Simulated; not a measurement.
# BH4+ (singlet): from Hartree-Fock to the top rungs at scale of all distances = 1.993, cc-pVDZ

How much of the correlation energy of BH4+ (singlet) does each wave-function method recover here?

Method: cc-pVDZ, core rule «outside noble gas», up to 1 orbitals frozen; program: unnamed code, Gaussian basis.

The runs, in order: UHF; CCSD(T) on RHF; CCSD(T) on UHF; BCCD(T) on RHF; CISD; CCSDT(Q) on RHF; CCSDT(Q) on UHF; CASSCF and MRCISD+Q, 2 electrons in 2 orbitals; CASSCF and NEVPT2, 2 electrons in 2 orbitals; CASSCF and MRCISD+Q, 6 electrons in 8 orbitals; CASSCF and NEVPT2, 6 electrons in 8 orbitals; Full CI.

13 further runs of the same task are left out: 7 that didn't finish, 6 set aside as unsound or not needed.

## 1. What is computed

The geometry derives from a PBE0/def2-TZVP stationary point (not a proven minimum). All distances are scaled together.

5 atoms, charge 1, spin multiplicity 1.

Atoms are counted from 1 here; the program's logs count them from 0.

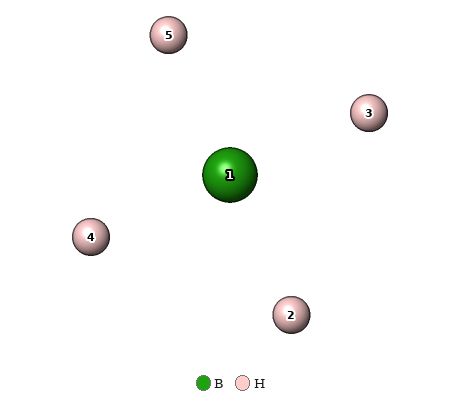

The structure; boron green, hydrogen pink; atoms are numbered from 1 in the order of the file.

Geometry (Å):

```csv
atom,x (Å),y (Å),z (Å)
B1,0.00000,0.00000,0.00000
H2,-0.03106,1.71682,1.69372
H3,-0.04250,-1.69398,1.71631
H4,0.04250,1.69398,-1.71631
H5,0.03106,-1.71682,-1.69372
```

In the tables R marks a restricted determinant and U an unrestricted one; 'valence' is the active space of 6 electrons in 8 orbitals; 'pair' is the active space of 2 electrons in 2 orbitals; energies count from the table's Hartree-Fock row.

## 2. UHF

in.yaml reads:

```yaml
crystal:
  periodic: [false, false, false]
  atoms:
    - {symbol: B, position_ang: [0.000000, 0.000000, 0.000000]}
    - {symbol: H, position_ang: [-0.031057, 1.716822, 1.693717]}
    - {symbol: H, position_ang: [-0.042497, -1.693984, 1.716314]}
    - {symbol: H, position_ang: [0.042497, 1.693984, -1.716314]}
    - {symbol: H, position_ang: [0.031057, -1.716822, -1.693717]}
basis:
  gaussian: {orbitals: cc-pVDZ}
total_charge: 1
magnetization: {spin_polarized: true, initial_magnetization: 0}
hamiltonian: {xc: hf}
output: {orbitals: {seedname: orbitals}}
```

Command:

```
dft run in.yaml --threads 1 --pin off --events-out ev --progress --plain --max-ram 2393MiB
```

Output:

```text
Functional definition: HF
  name "HF"
  cite "Fock, Z. Phys. 61, 126 (1930) doi:10.1007/BF01340294"
  parent pbe
  exchange = exact_x
  correlation = 0
301 factors; integrals over basis functions are off by at most 2.2e-3 eV
mean field evaluation 1: about -707.2352 eV, gradient 3.3e0 eV
mean field evaluation 2: about -707.2349 eV, gradient 3.3e0 eV
mean field evaluation 4: about -707.6099 eV, gradient 3.3e-1 eV
mean field evaluation 8: about -707.6131 eV, gradient 5.1e-5 eV
mean field evaluation 16: about -713.5759 eV, gradient 6.8e0 eV
mean field evaluation 32: about -709.4559 eV, gradient 6.0e0 eV
mean field evaluation 64: about -713.9363 eV, gradient 1.2e-1 eV
mean field evaluation 96: about -713.5064 eV, gradient 3.7e0 eV
mean field evaluation 128: about -708.6577 eV, gradient 3.3e0 eV
mean field evaluation 160: about -696.8891 eV, gradient 1.6e1 eV
mean field -714.35100966 eV, -26.2519154004 hartree, gradient 1.2e-5 eV, S^2 2.122124; 10 other end points of the search recorded, 0 dependent functions left out
reference -714.35100966 eV, -26.2519154004 hartree; 4, 4 occupied and 30, 30 virtual orbitals, 301 factors
Total energy: -714.35100966 eV, -26.2519154004 hartree
```

Run time: 0.36 s. Hardware: 1 thread of Arm Neoverse V1, shared host.

From the report: ⟨S²⟩ of the determinant 2.122 (pure singlet: 0.00). The determinant is far from a pure spin state, so its energy mixes those of several spin states (harmless only where they are near-degenerate, as at dissociation).

The unrestricted solution breaks the spin symmetry, so the restricted determinant is unstable here.

## 3. CCSD(T) on RHF

Edit in.yaml of step 2 so:

```diff
@@ -11,4 +11,3 @@
 total_charge: 1
-magnetization: {spin_polarized: true, initial_magnetization: 0}
-hamiltonian: {xc: hf}
-output: {orbitals: {seedname: orbitals}}
+magnetization: {spin_polarized: false}
+correlation: {method: ccsd_t, electrons: outside_noble_gas}
```

The command is unchanged.

Output, cut to the lines that bear on the results:

```text
Functional definition: HF
  name "HF"
  cite "Fock, Z. Phys. 61, 126 (1930) doi:10.1007/BF01340294"
  parent pbe
[...]
301 factors; integrals over basis functions are off by at most 2.2e-3 eV
[...]
mean field -707.61311277 eV, -26.0043022568 hartree, gradient 1.0e-6 eV, S^2 0.000000; 2 other end points of the search recorded, 0 dependent functions left out; unrestricted orbitals would lower it
[...]
determinant -707.61311277 eV, -26.0043022568 hartree, with singles and doubles -715.84670566 eV, -26.3068812145 hartree
determinant -704.30821183 eV, -25.8828493874 hartree, with singles and doubles -712.58664694 eV, -26.1870762665 hartree
[...]
unrestricted determinant -714.35100966 eV, -26.2519154004 hartree, S^2 2.1221
1 core orbitals not correlated: weight in the atoms' cores, before any rotation towards them, 1.000 or more for the frozen orbitals, at most 0.000 for the correlated occupied ones
reference -707.61311277 eV, -26.0043022568 hartree; 3, 3 occupied and 30, 30 virtual orbitals, 301 factors
second order -5.12795314 eV of doubles, -0.00000000 eV of singles
cycle   1  -5.76541194 eV  change    -1.2e0 eV  update   2.2e-1
[...]
cycle  12  -8.20296796 eV  change    3.7e-6 eV  update   4.1e-6
perturbative correction -0.62052769 eV, -0.0228039719 hartree
WARN: the results are in doubt because among natural orbitals full CI differs from the method by +0.082 eV
Total energy: -716.43660841 eV, -26.3285597410 hartree
In doubt: among natural orbitals full CI differs from the method by +0.082 eV
```

It took 0.6 s on 1 thread of Arm Neoverse V1, shared host.

From the report: correlation -8.8235 eV; T1 0.114; largest double amplitude 0.38. The program marks this result as in doubt; its last lines say why.

## 4. CCSD(T) on UHF

Edit in.yaml of step 3 so:

```diff
@@ -11,3 +11,3 @@
 total_charge: 1
-magnetization: {spin_polarized: false}
+magnetization: {spin_polarized: true, initial_magnetization: 0}
 correlation: {method: ccsd_t, electrons: outside_noble_gas}
```

Same command.

Output, cut to the lines that bear on the results:

```text
Functional definition: HF
  name "HF"
  cite "Fock, Z. Phys. 61, 126 (1930) doi:10.1007/BF01340294"
  parent pbe
[...]
301 factors; integrals over basis functions are off by at most 2.2e-3 eV
[...]
mean field -714.35100966 eV, -26.2519154004 hartree, gradient 2.1e-6 eV, S^2 2.122124; 16 other end points of the search recorded, 0 dependent functions left out
determinant -714.35100966 eV, -26.2519154004 hartree, with singles and doubles -715.96113603 eV, -26.3110864533 hartree
determinant -713.93659650 eV, -26.2366859977 hartree, with singles and doubles -715.70013666 eV, -26.3014949031 hartree
determinant -713.93408753 eV, -26.2365937950 hartree, with singles and doubles -715.70616665 eV, -26.3017165013 hartree
determinant -714.35100966 eV, -26.2519154004 hartree, with singles and doubles -716.00206104 eV, -26.3125904198 hartree
[...]
determinant -713.93408753 eV, -26.2365937950 hartree, with singles and doubles -715.71730948 eV, -26.3021259928 hartree
determinant -707.61311277 eV, -26.0043022568 hartree, with singles and doubles -715.97789839 eV, -26.3117024585 hartree
determinant -707.61311277 eV, -26.0043022568 hartree, with singles and doubles -715.81608096 eV, -26.3057557778 hartree
1 core orbitals not correlated: weight in the atoms' cores, before any rotation towards them, 1.000 or more for the frozen orbitals, at most 0.000 for the correlated occupied ones
reference -714.35100966 eV, -26.2519154004 hartree; 3, 3 occupied and 30, 30 virtual orbitals, 301 factors
second order -0.83967263 eV of doubles, -0.00000000 eV of singles
cycle   1  -1.65105284 eV  change   -1.4e-6 eV  update   5.8e-6
[...]
cycle   8  -1.65108005 eV  change   -5.4e-6 eV  update   1.3e-6
perturbative correction -0.03756604 eV, -0.0013805265 hartree
WARN: the results are in doubt because among natural orbitals full CI differs from the method by -0.140 eV
Total energy: -716.03965575 eV, -26.3139719996 hartree
In doubt: among natural orbitals full CI differs from the method by -0.140 eV
```

Wall time 2.2 s (1 thread of Arm Neoverse V1, shared host).

From the report: ⟨S²⟩ of the determinant 2.122 (pure singlet: 0.00); correlation -1.6886 eV; T1 0.051; largest double amplitude 0.13. The determinant is far from a pure spin state, so its energy mixes those of several spin states (harmless only where they are near-degenerate, as at dissociation). The program marks this result as in doubt; its last lines say why.

## 5. BCCD(T) on RHF

Edit in.yaml of step 4 so:

```diff
@@ -11,3 +11,3 @@
 total_charge: 1
-magnetization: {spin_polarized: true, initial_magnetization: 0}
-correlation: {method: ccsd_t, electrons: outside_noble_gas}
+magnetization: {spin_polarized: false}
+correlation: {method: bccd_t, electrons: outside_noble_gas}
```

The command is unchanged.

Output, cut to the lines that bear on the results:

```text
Functional definition: HF
  name "HF"
  cite "Fock, Z. Phys. 61, 126 (1930) doi:10.1007/BF01340294"
  parent pbe
[...]
301 factors; integrals over basis functions are off by at most 2.2e-3 eV
[...]
mean field -707.61311277 eV, -26.0043022568 hartree, gradient 1.0e-6 eV, S^2 0.000000; 2 other end points of the search recorded, 0 dependent functions left out; unrestricted orbitals would lower it
[...]
determinant -707.61311277 eV, -26.0043022568 hartree, with singles and doubles -715.84670566 eV, -26.3068812145 hartree
determinant -704.30821183 eV, -25.8828493874 hartree, with singles and doubles -712.58664694 eV, -26.1870762665 hartree
[...]
unrestricted determinant -714.35100966 eV, -26.2519154004 hartree, S^2 2.1221
1 core orbitals not correlated: weight in the atoms' cores, before any rotation towards them, 1.000 or more for the frozen orbitals, at most 0.000 for the correlated occupied ones
reference -707.61311277 eV, -26.0043022568 hartree; 3, 3 occupied and 30, 30 virtual orbitals, 301 factors
second order -5.12795314 eV of doubles, -0.00000000 eV of singles
cycle   1  -5.90655482 eV  change    -1.3e0 eV  update   2.2e-1
[...]
cycle  16  -8.28038436 eV  change   -1.7e-6 eV  update   6.3e-7
perturbative correction -0.37783718 eV, -0.0138852603 hartree
WARN: these amplitudes may be one of several solutions (largest doubles amplitude 0.36, level shift 1.11 eV)
Total energy: -716.27133431 eV, -26.3224860297 hartree
```

Run time: 0.69 s. Hardware: 1 thread of Arm Neoverse V1, shared host.

From the report: correlation -8.6582 eV; largest double amplitude 0.36. The report flags that the cluster equations may have other roots.

## 6. CISD

Edit in.yaml of step 5 so:

```diff
@@ -11,3 +11,2 @@
 total_charge: 1
-magnetization: {spin_polarized: false}
-correlation: {method: bccd_t, electrons: outside_noble_gas}
+correlation: {active_space: {ras: {orbitals: [3, 0, 30], electrons: 6, max_holes: 2, max_particles: 2}, fixed_orbitals: true}}
```

Same command.

Output:

```text
Functional definition: HF
  name "HF"
  cite "Fock, Z. Phys. 61, 126 (1930) doi:10.1007/BF01340294"
  parent pbe
  exchange = exact_x
  correlation = 0
301 factors; integrals over basis functions are off by at most 2.2e-3 eV
mean field evaluation 1: about -707.2352 eV, gradient 4.7e0 eV
mean field evaluation 2: about -707.2349 eV, gradient 4.6e0 eV
mean field evaluation 4: about -707.6099 eV, gradient 4.6e-1 eV
mean field evaluation 8: about -707.6131 eV, gradient 7.9e-5 eV
mean field -707.61311277 eV, -26.0043022568 hartree, gradient 1.0e-6 eV, S^2 0.000000; 0 other end points of the search recorded, 0 dependent functions left out
reference -707.61311277 eV, -26.0043022568 hartree; 4, 4 occupied and 30, 30 virtual orbitals, 301 factors
state -713.75357249 eV, -26.2299599895 hartree
Total energy: -713.75357249 eV, -26.2299599895 hartree
```

It took 0.84 s on 1 thread of Arm Neoverse V1, shared host.

From the report: 1,683 determinants.

## 7. CCSDT(Q) on RHF

Edit in.yaml of step 6 so:

```diff
@@ -11,2 +11,3 @@
 total_charge: 1
-correlation: {active_space: {ras: {orbitals: [3, 0, 30], electrons: 6, max_holes: 2, max_particles: 2}, fixed_orbitals: true}}
+magnetization: {spin_polarized: false}
+correlation: {method: ccsdt_q, electrons: outside_noble_gas}
```

Same command.

Output, cut to the lines that bear on the results:

```text
Functional definition: HF
  name "HF"
  cite "Fock, Z. Phys. 61, 126 (1930) doi:10.1007/BF01340294"
  parent pbe
[...]
606 factors; integrals over basis functions are off by at most 1.1e-7 eV
[...]
mean field -707.61315589 eV, -26.0043038414 hartree, gradient 1.0e-6 eV, S^2 0.000000; 2 other end points of the search recorded, 0 dependent functions left out; unrestricted orbitals would lower it
[...]
determinant -707.61315589 eV, -26.0043038414 hartree, with singles and doubles -715.84672516 eV, -26.3068819313 hartree
determinant -704.30818785 eV, -25.8828485061 hartree, with singles and doubles -712.58669616 eV, -26.1870780753 hartree
[...]
unrestricted determinant -714.35104612 eV, -26.2519167402 hartree, S^2 2.1221
1 core orbitals not correlated: weight in the atoms' cores, before any rotation towards them, 1.000 or more for the frozen orbitals, at most 0.000 for the correlated occupied ones
reference -707.61315589 eV, -26.0043038414 hartree; 3, 3 occupied and 30, 30 virtual orbitals, 606 factors
second order -5.12804298 eV of doubles, -0.00000000 eV of singles
cycle   1  -5.76541415 eV  change    -1.2e0 eV  update   2.3e-1
[...]
cycle  21  -8.64677567 eV  change    1.7e-7 eV  update   1.4e-7
perturbative correction 0.04492097 eV, 0.0016508151 hartree
WARN: these amplitudes may be one of several solutions (largest doubles amplitude 0.42, level shift 1.11 eV)
Total energy: -716.21501059 eV, -26.3204161713 hartree
```

Wall time 1.8 s (1 thread of Arm Neoverse V1, shared host).

From the report: correlation -8.6019 eV; T1 0.126; largest double amplitude 0.42. The report flags that the cluster equations may have other roots.

## 8. CCSDT(Q) on UHF

Edit in.yaml of step 7 so:

```diff
@@ -11,3 +11,3 @@
 total_charge: 1
-magnetization: {spin_polarized: false}
+magnetization: {spin_polarized: true, initial_magnetization: 0}
 correlation: {method: ccsdt_q, electrons: outside_noble_gas}
```

Same command.

Output, cut to the lines that bear on the results:

```text
Functional definition: HF
  name "HF"
  cite "Fock, Z. Phys. 61, 126 (1930) doi:10.1007/BF01340294"
  parent pbe
[...]
606 factors; integrals over basis functions are off by at most 1.1e-7 eV
[...]
mean field -714.35104612 eV, -26.2519167402 hartree, gradient 2.8e-6 eV, S^2 2.122124; 18 other end points of the search recorded, 0 dependent functions left out
determinant -714.35104612 eV, -26.2519167402 hartree, with singles and doubles -715.96118053 eV, -26.3110880887 hartree
determinant -713.93660857 eV, -26.2366864414 hartree, with singles and doubles -715.70014494 eV, -26.3014952076 hartree
determinant -713.93409898 eV, -26.2365942156 hartree, with singles and doubles -715.70617545 eV, -26.3017168246 hartree
determinant -714.35104612 eV, -26.2519167402 hartree, with singles and doubles -716.00210440 eV, -26.3125920132 hartree
determinant -713.93660857 eV, -26.2366864414 hartree, with singles and doubles -715.71647129 eV, -26.3020951897 hartree
determinant -713.93409898 eV, -26.2365942156 hartree, with singles and doubles -715.71732141 eV, -26.3021264311 hartree
determinant -707.61315589 eV, -26.0043038414 hartree, with singles and doubles -715.97796253 eV, -26.3117048158 hartree
determinant -707.61315589 eV, -26.0043038414 hartree, with singles and doubles -715.81611176 eV, -26.3057569097 hartree
1 core orbitals not correlated: weight in the atoms' cores, before any rotation towards them, 1.000 or more for the frozen orbitals, at most 0.000 for the correlated occupied ones
reference -714.35104612 eV, -26.2519167402 hartree; 3, 3 occupied and 30, 30 virtual orbitals, 606 factors
second order -0.83967806 eV of doubles, -0.00000000 eV of singles
cycle   1  -1.15131951 eV  change   -3.1e-1 eV  update   7.2e-2
[...]
cycle  56  -1.80720676 eV  change   -5.3e-8 eV  update   2.6e-7
perturbative correction -0.03234686 eV, -0.0011887254 hartree
Total energy: -716.19059974 eV, -26.3195190889 hartree
```

Wall time 11 s (1 thread of Arm Neoverse V1, shared host).

From the report: ⟨S²⟩ of the determinant 2.122 (pure singlet: 0.00); correlation -1.8396 eV; T1 0.084; largest double amplitude 0.21. The determinant is far from a pure spin state, so its energy mixes those of several spin states (harmless only where they are near-degenerate, as at dissociation).

## 9. CASSCF and MRCISD+Q, 2 electrons in 2 orbitals

Edit in.yaml of step 8 so:

```diff
@@ -11,3 +11,2 @@
 total_charge: 1
-magnetization: {spin_polarized: true, initial_magnetization: 0}
-correlation: {method: ccsdt_q, electrons: outside_noble_gas}
+correlation: {method: fic_mrcisd_q, electrons: outside_noble_gas, active_space: {window: {electrons: 2, orbitals: 2}}}
```

The command is unchanged.

Output, cut to the lines that bear on the results:

```text
Functional definition: HF
  name "HF"
  cite "Fock, Z. Phys. 61, 126 (1930) doi:10.1007/BF01340294"
  parent pbe
[...]
301 factors; integrals over basis functions are off by at most 2.2e-3 eV
[...]
mean field -707.61311277 eV, -26.0043022568 hartree, gradient 1.0e-6 eV, S^2 0.000000; 0 other end points of the search recorded, 0 dependent functions left out; unrestricted orbitals would lower it
reference -707.61311277 eV, -26.0043022568 hartree; 4, 4 occupied and 30, 30 virtual orbitals, 301 factors
state -711.13974253 eV, -26.1339035101 hartree
contracted CI cycle   1: correlation 0.00000000 eV, 0.0000000000 hartree, residual 9.70e0 eV
contracted CI cycle   2: correlation -3.42570447 eV, -0.1258923172 hartree, residual 4.03e0 eV
contracted CI cycle   3: correlation -4.02460382 eV, -0.1479014625 hartree, residual 2.06e0 eV
[...]
contracted CI cycle   6: correlation -4.24280087 eV, -0.1559200560 hartree, residual 2.57e-1 eV
contracted CI cycle   7: correlation -4.24546019 eV, -0.1560177843 hartree, residual 1.17e-1 eV
contracted CI cycle   8: correlation -4.24594571 eV, -0.1560356270 hartree, residual 4.70e-2 eV
contracted CI cycle   9: correlation -4.24600956 eV, -0.1560379732 hartree, residual 1.51e-2 eV
contracted CI cycle  10: correlation -4.24601634 eV, -0.1560382226 hartree, residual 5.08e-3 eV
contracted CI cycle  11: correlation -4.24601707 eV, -0.1560382494 hartree, residual 1.61e-3 eV
contracted CI cycle  12: correlation -4.24601715 eV, -0.1560382521 hartree, residual 6.32e-4 eV
contracted CI cycle  13: correlation -4.24601716 eV, -0.1560382525 hartree, residual 2.20e-4 eV
contracted CI cycle  14: correlation -4.24601716 eV, -0.1560382526 hartree, residual 7.59e-5 eV
state -711.13974253 eV, -26.1339035101 hartree; corrected -717.55297006 eV, -26.3695852747 hartree
Total energy: -717.55297006 eV, -26.3695852747 hartree
```

Wall time 0.33 s (1 thread of Arm Neoverse V1, shared host).

From the report: 2 determinants; active occupations 1.21, 0.79.

## 10. CASSCF and NEVPT2, 2 electrons in 2 orbitals

Edit in.yaml of step 9 so:

```diff
@@ -11,2 +11,2 @@
 total_charge: 1
-correlation: {method: fic_mrcisd_q, electrons: outside_noble_gas, active_space: {window: {electrons: 2, orbitals: 2}}}
+correlation: {method: sc_nevpt2, electrons: outside_noble_gas, active_space: {window: {electrons: 2, orbitals: 2}}}
```

Same command.

Output:

```text
Functional definition: HF
  name "HF"
  cite "Fock, Z. Phys. 61, 126 (1930) doi:10.1007/BF01340294"
  parent pbe
  exchange = exact_x
  correlation = 0
301 factors; integrals over basis functions are off by at most 2.2e-3 eV
mean field evaluation 1: about -707.2352 eV, gradient 4.7e0 eV
mean field evaluation 2: about -707.2349 eV, gradient 4.6e0 eV
mean field evaluation 4: about -707.6099 eV, gradient 4.6e-1 eV
mean field evaluation 8: about -707.6131 eV, gradient 7.9e-5 eV
mean field -707.61311277 eV, -26.0043022568 hartree, gradient 1.0e-6 eV, S^2 0.000000; 0 other end points of the search recorded, 0 dependent functions left out; unrestricted orbitals would lower it
reference -707.61311277 eV, -26.0043022568 hartree; 4, 4 occupied and 30, 30 virtual orbitals, 301 factors
state -711.13974253 eV, -26.1339035101 hartree
state -711.13974253 eV, -26.1339035101 hartree; corrected -713.95322097 eV, -26.2372969359 hartree
Total energy: -713.95322097 eV, -26.2372969359 hartree
```

Wall time 0.15 s (1 thread of Arm Neoverse V1, shared host).

From the report: 2 determinants; active occupations 1.21, 0.79.

## 11. CASSCF and MRCISD+Q, 6 electrons in 8 orbitals

Edit in.yaml of step 10 so:

```diff
@@ -11,2 +11,2 @@
 total_charge: 1
-correlation: {method: sc_nevpt2, electrons: outside_noble_gas, active_space: {window: {electrons: 2, orbitals: 2}}}
+correlation: {method: fic_mrcisd_q, electrons: outside_noble_gas, active_space: {window: {electrons: 6, orbitals: 8}, shells: [{species: B, l: s, shell: 2}, {species: B, l: p, shell: 2}, {species: H, l: s, shell: 1}]}}
```

The command is unchanged.

Output, cut to the lines that bear on the results:

```text
Functional definition: HF
  name "HF"
  cite "Fock, Z. Phys. 61, 126 (1930) doi:10.1007/BF01340294"
  parent pbe
[...]
606 factors; integrals over basis functions are off by at most 1.1e-7 eV
[...]
mean field -707.61315589 eV, -26.0043038414 hartree, gradient 1.0e-6 eV, S^2 0.000000; 0 other end points of the search recorded, 0 dependent functions left out; unrestricted orbitals would lower it
reference -707.61315589 eV, -26.0043038414 hartree; 4, 4 occupied and 30, 30 virtual orbitals, 606 factors
state -715.84892590 eV, -26.3069628071 hartree
contracted CI cycle   1: correlation 0.00000000 eV, 0.0000000000 hartree, residual 3.82e0 eV
contracted CI cycle   2: correlation -0.32593820 eV, -0.0119780079 hartree, residual 8.38e-1 eV
contracted CI cycle   3: correlation -0.33835833 eV, -0.0124344393 hartree, residual 1.47e-1 eV
contracted CI cycle   4: correlation -0.33874874 eV, -0.0124487867 hartree, residual 2.90e-2 eV
contracted CI cycle   5: correlation -0.33876502 eV, -0.0124493848 hartree, residual 5.55e-3 eV
contracted CI cycle   6: correlation -0.33876559 eV, -0.0124494058 hartree, residual 1.12e-3 eV
state -715.84892590 eV, -26.3069628071 hartree; corrected -716.19061482 eV, -26.3195196433 hartree
Total energy: -716.19061482 eV, -26.3195196433 hartree
Checks for a lower state left out: starts, orbital_swaps
```

It took 1.6 s on 1 thread of Arm Neoverse V1, shared host.

From the report: 434 determinants; active occupations 1.84, 1.26, 1.26, 0.77, 0.69, 0.06, 0.06, 0.05.

(Part 1 of 2 ends here.)
